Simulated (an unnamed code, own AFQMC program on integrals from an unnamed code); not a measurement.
# C3H7O (doublet): AFQMC on the coupled-cluster ladder as a fragment species, def2-TZVP

How near does AFQMC come to the top of the ladder for C3H7O (doublet)?

The runs use the unnamed code, Gaussian basis, and an in-house AFQMC program on its integrals; all values are calculated; def2-TZVP, frozen cores.

The runs, in order: PBE (unrestricted); r2SCAN (unrestricted); CCSD(T) on UHF; PBE0 (unrestricted); B3LYP (unrestricted); CCSD(T) on UHF; wB97M-V (unrestricted); B2PLYP (unrestricted); CCSD(T) on UHF; Phaseless AFQMC, CISD trial on UHF.

## (1) The system

The geometry is a PBE0/def2-SVP stationary point (not a proven minimum).

11 atoms, charge 0, spin multiplicity 2.

Atoms are counted from 1 here; the program's logs count them from 0.

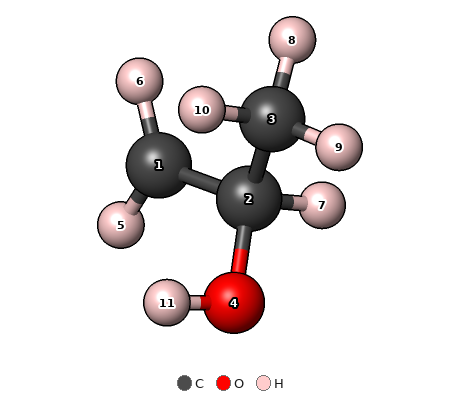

The geometry (carbon dark grey, oxygen red, hydrogen pink); atoms are numbered from 1 in the order of the file.

## (2) PBE (unrestricted)

in.yaml

```yaml
crystal:
  periodic: [false, false, false]
  atoms:
    - {symbol: C, position_ang: [-0.177297, 1.033641, -0.666987]}
    - {symbol: C, position_ang: [-0.231444, -0.354095, -0.130670]}
    - {symbol: C, position_ang: [1.030828, -0.744878, 0.630740]}
    - {symbol: O, position_ang: [-1.393670, -0.565561, 0.643552]}
    - {symbol: H, position_ang: [-1.109058, 1.516859, -0.973071]}
    - {symbol: H, position_ang: [0.771357, 1.507009, -0.932949]}
    - {symbol: H, position_ang: [-0.342645, -1.057747, -0.982343]}
    - {symbol: H, position_ang: [1.923111, -0.681203, -0.011017]}
    - {symbol: H, position_ang: [0.940293, -1.774317, 1.005268]}
    - {symbol: H, position_ang: [1.187092, -0.075274, 1.492664]}
    - {symbol: H, position_ang: [-1.387066, 0.093687, 1.347395]}
basis:
  gaussian: {orbitals: def2-TZVP}
magnetization: {spin_polarized: true, initial_magnetization: 1}
hamiltonian: {xc: {name: PBE}}
output: {orbitals: {seedname: orbitals}}
```

On the command line:

```
> dft run in.yaml --threads 1 --pin off --events-out ev --progress --plain --max-ram 8192MiB --backend cpu
```

Standard output:

```text
Functional definition: PBE
  name "PBE"
  cite "Perdew, Burke & Ernzerhof, Phys. Rev. Lett. 77, 3865 (1996) doi:10.1103/PhysRevLett.77.3865"
  parent pbe
  parameter kappa = 0.804
  parameter beta = 0.06672455060314922
  exchange = pbe_x(kappa = kappa, mu = beta*pi^2/3)
  correlation = pbe_c(beta = beta)
999 factors; their error is unknown
mean field evaluation 1: about -5253.1184 eV, gradient 5.4e1 eV
mean field evaluation 2: about -5228.9292 eV, gradient 8.9e1 eV
mean field evaluation 4: about -5265.5448 eV, gradient 7.9e0 eV
mean field evaluation 8: about -5265.7876 eV, gradient 1.5e-1 eV
mean field evaluation 16: about -5265.7490 eV, gradient 3.6e-4 eV
mean field -5265.74901083 eV, -193.5127068950 hartree, gradient 4.6e-5 eV, S^2 0.753679; 0 other end points of the search recorded, 0 dependent functions left out
reference -5265.74905112 eV, -193.5127083756 hartree; 17, 16 occupied and 149, 150 virtual orbitals, 999 factors
Total energy: -5265.74905112 eV, -193.5127083756 hartree
```

Wall time 4.4 s (1 thread of AMD EPYC 7R13 (Zen 3), shared host); peak memory 0.73 GiB.

From the report: ⟨S²⟩ of the determinant 0.754 (pure doublet: 0.75).

## (3) r2SCAN (unrestricted)

Changes to in.yaml since step 2:

```diff
@@ -17,3 +17,2 @@
 magnetization: {spin_polarized: true, initial_magnetization: 1}
-hamiltonian: {xc: {name: PBE}}
-output: {orbitals: {seedname: orbitals}}
+hamiltonian: {xc: {name: r2SCAN}}
```

Same command.

Standard output:

```text
Functional definition: r2SCAN
  name "r2SCAN"
  cite "Furness, Kaplan, Ning, Perdew & Sun, J. Phys. Chem. Lett. 11, 8208 (2020) doi:10.1021/acs.jpclett.0c02405"
  cite "Furness, Kaplan, Ning, Perdew & Sun, J. Phys. Chem. Lett. 11, 9248 (2020) doi:10.1021/acs.jpclett.0c03077"
  parent r2scan
  parameter k0 = 0.174
  parameter k1 = 0.065
  parameter a1 = 4.9479
  exchange = r2scan_x(k0 = k0, k1 = k1, a1 = a1)
  correlation = r2scan_c
999 factors; their error is unknown
mean field evaluation 1: about -5259.2270 eV, gradient 4.9e1 eV
mean field evaluation 2: about -5249.9733 eV, gradient 6.7e1 eV
mean field evaluation 4: about -5269.5047 eV, gradient 4.3e0 eV
mean field evaluation 8: about -5269.5404 eV, gradient 4.5e-1 eV
mean field evaluation 16: about -5269.5410 eV, gradient 8.0e-5 eV
mean field -5269.54097965 eV, -193.6520591790 hartree, gradient 8.2e-5 eV, S^2 0.756785; 0 other end points of the search recorded, 0 dependent functions left out
reference -5269.54099244 eV, -193.6520596489 hartree; 17, 16 occupied and 149, 150 virtual orbitals, 999 factors
Total energy: -5269.54099244 eV, -193.6520596489 hartree
```

Run time: 8 s. Hardware: 1 thread of AMD EPYC 7R13 (Zen 3), shared host; peak memory 0.73 GiB.

From the report: ⟨S²⟩ of the determinant 0.757 (pure doublet: 0.75).

## (4) CCSD(T) on UHF

Changes to in.yaml since step 3:

```diff
@@ -17,2 +17,2 @@
 magnetization: {spin_polarized: true, initial_magnetization: 1}
-hamiltonian: {xc: {name: r2SCAN}}
+correlation: {method: ccsd_t, electrons: outside_noble_gas, hamiltonian_folder: ham}
```

On the command line:

```
> dft run in.yaml --threads 1 --pin off --events-out ev --progress --plain --max-ram 24576MiB --backend cuda --devices 0, --max-vram 18GiB
```

Standard output, shortened:

```text
Functional definition: HF
  name "HF"
  cite "Fock, Z. Phys. 61, 126 (1930) doi:10.1007/BF01340294"
  parent pbe
[...]
1153 factors; integrals over basis functions are off by at most 1.2e-3 eV
[...]
mean field -5239.94600224 eV, -192.5644638195 hartree, gradient 1.9e-6 eV, S^2 0.763132; 0 other end points of the search recorded, 0 dependent functions left out
4 core orbitals not correlated: weight in the atoms' cores, before any rotation towards them, 1.000 or more for the frozen orbitals, at most 0.000 for the correlated occupied ones
reference -5239.94600224 eV, -192.5644638195 hartree; 13, 12 occupied and 149, 150 virtual orbitals, 1153 factors
second order -19.48683523 eV of doubles, -0.00000000 eV of singles
cycle   1  -20.08984969 eV  change   -6.0e-1 eV  update   8.7e-2
[...]
cycle  12  -20.65901160 eV  change   -5.4e-6 eV  update   8.8e-6
perturbative correction -0.74605791 eV, -0.0274171227 hartree
Total energy: -5261.35107176 eV, -193.3510856153 hartree
```

Wall time 18 s (1 × NVIDIA H100 80GB HBM3 with 1 thread of AMD EPYC 7R13 (Zen 3), shared host); peak host memory 0.82 GiB.

From the report: ⟨S²⟩ of the determinant 0.763 (pure doublet: 0.75); correlation -21.4051 eV; T1 0.011; largest double amplitude 0.01.

This run also writes the integrals to the folder ham.

## (5) PBE0 (unrestricted)

Changes to in.yaml since step 4:

```diff
@@ -17,2 +17,3 @@
 magnetization: {spin_polarized: true, initial_magnetization: 1}
-correlation: {method: ccsd_t, electrons: outside_noble_gas, hamiltonian_folder: ham}
+hamiltonian: {xc: {name: PBE0}}
+output: {orbitals: {seedname: orbitals}}
```

On the command line:

```
> dft run in.yaml --threads 1 --pin off --events-out ev --progress --plain --max-ram 8192MiB --backend cpu
```

Standard output:

```text
Functional definition: PBE0
  name "PBE0"
  cite "Adamo & Barone, J. Chem. Phys. 110, 6158 (1999) doi:10.1063/1.478522"
  cite "Perdew, Burke & Ernzerhof, Phys. Rev. Lett. 77, 3865 (1996) doi:10.1103/PhysRevLett.77.3865"
  parent pbe
  parameter a = 0.25
  parameter kappa = 0.804
  parameter beta = 0.06672455060314922
  exchange = (1 - a)*pbe_x(kappa = kappa, mu = beta*pi^2/3) + a*exact_x
  correlation = pbe_c(beta = beta)
999 factors; their error is unknown
mean field evaluation 1: about -5258.5695 eV, gradient 4.3e1 eV
mean field evaluation 2: about -5255.5541 eV, gradient 5.1e1 eV
mean field evaluation 4: about -5266.3412 eV, gradient 2.6e0 eV
mean field evaluation 8: about -5266.3645 eV, gradient 5.3e-2 eV
mean field evaluation 16: about -5266.3504 eV, gradient 2.2e-4 eV
mean field -5266.35040490 eV, -193.5348077196 hartree, gradient 1.4e-5 eV, S^2 0.754987; 0 other end points of the search recorded, 0 dependent functions left out
reference -5266.35043457 eV, -193.5348088099 hartree; 17, 16 occupied and 149, 150 virtual orbitals, 999 factors
Total energy: -5266.35043457 eV, -193.5348088099 hartree
```

Wall time 6 s (1 thread of AMD EPYC 7R13 (Zen 3), shared host); peak memory 0.73 GiB.

From the report: ⟨S²⟩ of the determinant 0.755 (pure doublet: 0.75).

## (6) B3LYP (unrestricted)

Changes to in.yaml since step 5:

```diff
@@ -17,3 +17,2 @@
 magnetization: {spin_polarized: true, initial_magnetization: 1}
-hamiltonian: {xc: {name: PBE0}}
-output: {orbitals: {seedname: orbitals}}
+hamiltonian: {xc: {name: B3LYP}}
```

Same command.

Standard output, shortened:

```text
Functional definition: B3LYP
  name "B3LYP"
  cite "Stephens, Devlin, Chabalowski & Frisch, J. Phys. Chem. 98, 11623 (1994) doi:10.1021/j100096a001"
  cite "Becke, Phys. Rev. A 38, 3098 (1988) doi:10.1103/PhysRevA.38.3098"
  cite "Lee, Yang & Parr, Phys. Rev. B 37, 785 (1988) doi:10.1103/PhysRevB.37.785"
  cite "Vosko, Wilk & Nusair, Can. J. Phys. 58, 1200 (1980) doi:10.1139/p80-159"
[...]
999 factors; their error is unknown
[...]
mean field -5272.73440293 eV, -193.7694153200 hartree, gradient 2.2e-5 eV, S^2 0.753939; 0 other end points of the search recorded, 0 dependent functions left out
reference -5272.73466190 eV, -193.7694248371 hartree; 17, 16 occupied and 149, 150 virtual orbitals, 999 factors
Total energy: -5272.73466190 eV, -193.7694248371 hartree
```

It took 5.5 s on 1 thread of AMD EPYC 7R13 (Zen 3), shared host; peak memory 0.73 GiB.

From the report: ⟨S²⟩ of the determinant 0.754 (pure doublet: 0.75).

## (7) CCSD(T) on UHF

Changes to in.yaml since step 6:

```diff
@@ -15,4 +15,4 @@
 basis:
-  gaussian: {orbitals: def2-TZVP}
+  gaussian: {orbitals: def2-TZVPP}
 magnetization: {spin_polarized: true, initial_magnetization: 1}
-hamiltonian: {xc: {name: B3LYP}}
+correlation: {method: ccsd_t, electrons: outside_noble_gas}
```

On the command line:

```
> dft run in.yaml --threads 1 --pin off --events-out ev --progress --plain --max-ram 24576MiB --backend cuda --devices 0, --max-vram 18GiB
```

Standard output, shortened:

```text
Functional definition: HF
  name "HF"
  cite "Fock, Z. Phys. 61, 126 (1930) doi:10.1007/BF01340294"
  parent pbe
[...]
1312 factors; integrals over basis functions are off by at most 9.7e-4 eV
[...]
mean field -5240.03984660 eV, -192.5679125359 hartree, gradient 2.2e-6 eV, S^2 0.763151; 0 other end points of the search recorded, 0 dependent functions left out
4 core orbitals not correlated: weight in the atoms' cores, before any rotation towards them, 1.000 or more for the frozen orbitals, at most 0.000 for the correlated occupied ones
reference -5240.03984660 eV, -192.5679125359 hartree; 13, 12 occupied and 205, 206 virtual orbitals, 1312 factors
second order -20.02096263 eV of doubles, -0.00000000 eV of singles
cycle   1  -20.55354409 eV  change   -5.3e-1 eV  update   8.6e-2
[...]
cycle  12  -21.11771662 eV  change   -6.4e-6 eV  update   9.0e-6
perturbative correction -0.77886943 eV, -0.0286229237 hartree
Total energy: -5261.93643265 eV, -193.3725972311 hartree
```

It took 16 s on 1 × NVIDIA H100 80GB HBM3 with 1 thread of AMD EPYC 7R13 (Zen 3), shared host; peak host memory 0.81 GiB.

From the report: ⟨S²⟩ of the determinant 0.763 (pure doublet: 0.75); correlation -21.8966 eV; T1 0.011; largest double amplitude 0.01.

## (8) wB97M-V (unrestricted)

Changes to in.yaml since step 7:

```diff
@@ -15,4 +15,5 @@
 basis:
-  gaussian: {orbitals: def2-TZVPP}
+  gaussian: {orbitals: def2-TZVP}
 magnetization: {spin_polarized: true, initial_magnetization: 1}
-correlation: {method: ccsd_t, electrons: outside_noble_gas}
+hamiltonian: {xc: {name: wB97M-V}}
+output: {orbitals: {seedname: orbitals}}
```

On the command line:

```
> dft run in.yaml --threads 1 --pin off --events-out ev --progress --plain --max-ram 8192MiB --backend cpu
```

Standard output, shortened:

```text
Functional definition: wB97M-V
  name "wB97M-V"
  cite "Mardirossian & Head-Gordon, J. Chem. Phys. 144, 214110 (2016) doi:10.1063/1.4952647"
  cite "Becke, J. Chem. Phys. 107, 8554 (1997) doi:10.1063/1.475007"
  cite "Vydrov & Van Voorhis, J. Chem. Phys. 133, 244103 (2010) doi:10.1063/1.3521275"
  # Of w^i u^j: cxij and so on, Table III.
[...]
  gx(w, u) = 1 - cx + cx01*u + cx10*w
  gss(w, u) = css00 + css04*u^4 + css10*w + css20*w^2 + css43*w^4*u^3
  gos(w, u) = cos00 + cos10*w + (cos20 + cos21*u)*w^2 + (cos60 + cos61*u)*w^6
[...]
      + integral(e_c_pw_mod_opposite_spin*gos(b97_w_opposite, b97_u_opposite)) + vv10(b, c)
999 factors; their error is unknown
291 factors; integrals over basis functions are off by at most 1.1e-5 eV
[...]
mean field -5269.88667154 eV, -193.6647631215 hartree, gradient 5.7e-5 eV, S^2 0.753570; 0 other end points of the search recorded, 0 dependent functions left out
reference -5269.88671577 eV, -193.6647647470 hartree; 17, 16 occupied and 149, 150 virtual orbitals, 999 factors
Total energy: -5269.88671577 eV, -193.6647647470 hartree
```

Wall time 17 s (1 thread of AMD EPYC 7R13 (Zen 3), shared host); peak memory 0.73 GiB.

From the report: ⟨S²⟩ of the determinant 0.754 (pure doublet: 0.75).

## (9) B2PLYP (unrestricted)

Changes to in.yaml since step 8:

```diff
@@ -17,3 +17,3 @@
 magnetization: {spin_polarized: true, initial_magnetization: 1}
-hamiltonian: {xc: {name: wB97M-V}}
-output: {orbitals: {seedname: orbitals}}
+hamiltonian: {xc: {name: B2PLYP}}
+correlation: {electrons: outside_noble_gas}
```

Launched as before.

Standard output, shortened:

```text
Functional definition: B2PLYP
  name "B2PLYP"
  cite "Grimme, J. Chem. Phys. 124, 034108 (2006) doi:10.1063/1.2148954"
  cite "Becke, Phys. Rev. A 38, 3098 (1988) doi:10.1103/PhysRevA.38.3098"
  cite "Lee, Yang & Parr, Phys. Rev. B 37, 785 (1988) doi:10.1103/PhysRevB.37.785"
[...]
1153 factors; integrals over basis functions are off by at most 1.2e-3 eV
[...]
mean field -5261.50458481 eV, -193.3567271157 hartree, gradient 7.4e-6 eV, S^2 0.756558; 0 other end points of the search recorded, 0 dependent functions left out
4 core orbitals not correlated: weight in the atoms' cores, before any rotation towards them, 1.000 or more for the frozen orbitals, at most 0.000 for the correlated occupied ones
reference -5261.50474793 eV, -193.3567331103 hartree; 13, 12 occupied and 149, 150 virtual orbitals, 1153 factors
second order -23.53658601 eV of doubles, -0.00000000 eV of singles
Total energy: -5267.85962615 eV, -193.5902705775 hartree
```

It took 9 s on 1 thread of AMD EPYC 7R13 (Zen 3), shared host; peak memory 0.73 GiB.

From the report: ⟨S²⟩ of the determinant 0.757 (pure doublet: 0.75).

## (10) CCSD(T) on UHF

Changes to in.yaml since step 9:

```diff
@@ -15,5 +15,4 @@
 basis:
-  gaussian: {orbitals: def2-TZVP}
+  gaussian: {orbitals: "def2-QZVPP.json"}
 magnetization: {spin_polarized: true, initial_magnetization: 1}
-hamiltonian: {xc: {name: B2PLYP}}
-correlation: {electrons: outside_noble_gas}
+correlation: {method: ccsd_t, electrons: outside_noble_gas}
```

On the command line:

```
> dft run in.yaml --threads 1 --pin off --events-out ev --progress --plain --max-ram 24576MiB --backend cuda --devices 0, --max-vram 18GiB
```

Standard output, shortened:

```text
Functional definition: HF
  name "HF"
  cite "Fock, Z. Phys. 61, 126 (1930) doi:10.1007/BF01340294"
  parent pbe
[...]
2621 factors; integrals over basis functions are off by at most 7.9e-4 eV
[...]
mean field -5240.28828951 eV, -192.5770426444 hartree, gradient 1.9e-6 eV, S^2 0.763220; 0 other end points of the search recorded, 0 dependent functions left out
4 core orbitals not correlated: weight in the atoms' cores, before any rotation towards them, 1.000 or more for the frozen orbitals, at most 0.000 for the correlated occupied ones
reference -5240.28828951 eV, -192.5770426444 hartree; 13, 12 occupied and 421, 422 virtual orbitals, 2621 factors
second order -21.42492119 eV of doubles, -0.00000000 eV of singles
cycle   1  -21.70273245 eV  change   -2.8e-1 eV  update   8.8e-2
[...]
cycle  11  -22.28800211 eV  change   -1.0e-6 eV  update   2.1e-5
perturbative correction -0.87209750 eV, -0.0320489919 hartree
Total energy: -5263.44838912 eV, -193.4281606067 hartree
```

Run time: 5.5 min. Hardware: 1 × NVIDIA H100 80GB HBM3 with 1 thread of AMD EPYC 7R13 (Zen 3), shared host; peak host memory 2.4 GiB.

From the report: ⟨S²⟩ of the determinant 0.763 (pure doublet: 0.75); correlation -23.1601 eV; T1 0.012; largest double amplitude 0.01.

## (11) Phaseless AFQMC, CISD trial on UHF

It reads the integrals that the CCSD(T) run on this determinant wrote.

On the command line:

```
> afqmc ham --method phaseless --trial cisd --walkers 300 --populations 10 --least-time 60 --time-step 0.005 --steps-per-block 50 --equilibration-blocks 28 --max-blocks 4000 --target-error 0.0003 --factor-cut 1e-05 --start spin_pure --seed 775 --release-times 0.21,0.42,0.63,0.9 --release-step 0.03 --release-every 5 --taylor-order 6
```

Standard output:

```text
orbitals 162  electrons 13 12  factors 1153 of 1153
reference energy -192.56446382 Eh
CCSD correlation -0.75920526 Eh in 14 cycles, weight of the determinant in the CISD state 0.8005
energy of the start -193.322187 Eh
 block  time / (1/Eh)  mean weight  energy / Eh
     1     0.250  0.9990  -193.302261
     2     0.500  0.9988  -193.322786
     3     0.750  0.9994  -193.337243
     4     1.000  1.0006  -193.343746
     5     1.250  1.0007  -193.342888
     6     1.500  1.0011  -193.346526
     7     1.750  0.9982  -193.337979
     8     2.000  1.0016  -193.336831
     9     2.250  0.9990  -193.342473
    10     2.500  0.9996  -193.340882
    13     3.250  1.0010  -193.346327
    17     4.250  1.0011  -193.345629
    21     5.250  1.0002  -193.351653
    25     6.250  0.9999  -193.353097
    29     7.250  0.9982  -193.350600
    33     8.250  0.9994  -193.351481
    37     9.250  0.9993  -193.364217
    41    10.250  0.9990  -193.349127
    45    11.250  0.9993  -193.350099
    49    12.250  1.0001  -193.352687
    53    13.250  0.9983  -193.349889
    57    14.250  1.0001  -193.352561
    61    15.250  0.9988  -193.352582
    65    16.250  0.9989  -193.349963
    69    17.250  1.0005  -193.350788
    73    18.250  0.9973  -193.348219
    77    19.250  1.0022  -193.351917
    81    20.250  0.9985  -193.346492
    85    21.250  0.9987  -193.351480
    89    22.250  1.0014  -193.348687
    93    23.250  1.0013  -193.349653
    97    24.250  0.9974  -193.350567
   101    25.250  1.0005  -193.359128
   105    26.250  1.0005  -193.351148
   109    27.250  1.0029  -193.358237
   113    28.250  0.9989  -193.351185
   117    29.250  0.9972  -193.355247
   121    30.250  0.9998  -193.348137
   125    31.250  0.9997  -193.357512
   129    32.250  0.9991  -193.342071
   133    33.250  1.0008  -193.359006
   137    34.250  1.0008  -193.366044
   141    35.250  0.9998  -193.347902
   145    36.250  0.9985  -193.354221
   149    37.250  1.0000  -193.350765
   153    38.250  0.9992  -193.348794
   157    39.250  0.9990  -193.353660
   161    40.250  0.9987  -193.344146
   165    41.250  1.0003  -193.348067
   169    42.250  0.9980  -193.345141
   173    43.250  1.0004  -193.352983
   177    44.250  1.0017  -193.354543
   181    45.250  0.9999  -193.364371
   185    46.250  1.0005  -193.356436
   189    47.250  1.0001  -193.360005
   193    48.250  0.9982  -193.350281
error from the spread of 10 populations
released: time / (1/Eh)  energy / Eh  error  mean overlap
  0.21  -193.352837  0.000859  0.9905
  0.42  -193.353756  0.001238  0.9811
  0.63  -193.352956  0.000918  0.9756
  0.90  -193.355486  0.001920  0.9422
energy -193.352776 +/- 0.000634 Eh
```

Energy -5261.3971 ± 0.0172 eV. Caveats: constraint bias not in the error; error above the target.

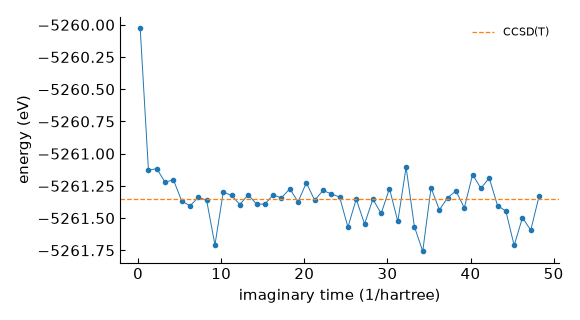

Block energies along the walk.

## (12) AFQMC on the ladder

On the UHF determinant, counted from CCSD(T) (a yardstick, not exact):

| level | energy (eV) | from CCSD(T) (meV) | statistical error (meV) |
| --- | --- | --- | --- |
| HF | -5239.9460 | +21405.1 |  |
| MP2 | -5259.4328 | +1918.2 |  |
| CCSD | -5260.6050 | +746.1 |  |
| CCSD(T) | -5261.3511 | 0.0 |  |
| Phaseless AFQMC, CISD trial, step 0.005, 300 walkers | -5261.3971 | -46.0 | 17.2 |

The functionals' totals stand on their own zeros and serve differences with other points: PBE -5265.749 eV; r2SCAN -5269.541 eV; PBE0 -5266.350 eV; B3LYP -5272.735 eV; wB97M-V -5269.887 eV; B2PLYP -5267.860 eV.

## (13) Outcome

```
                                       quantity             value
Phaseless AFQMC, CISD trial on UHF from CCSD(T)  -46.0 ± 17.2 meV
```

On UHF the phaseless walk with the CISD trial lies -46.0 meV from CCSD(T), within three error bars. Error bars are statistical and leave out the constraint, the time step and what remains of the start.
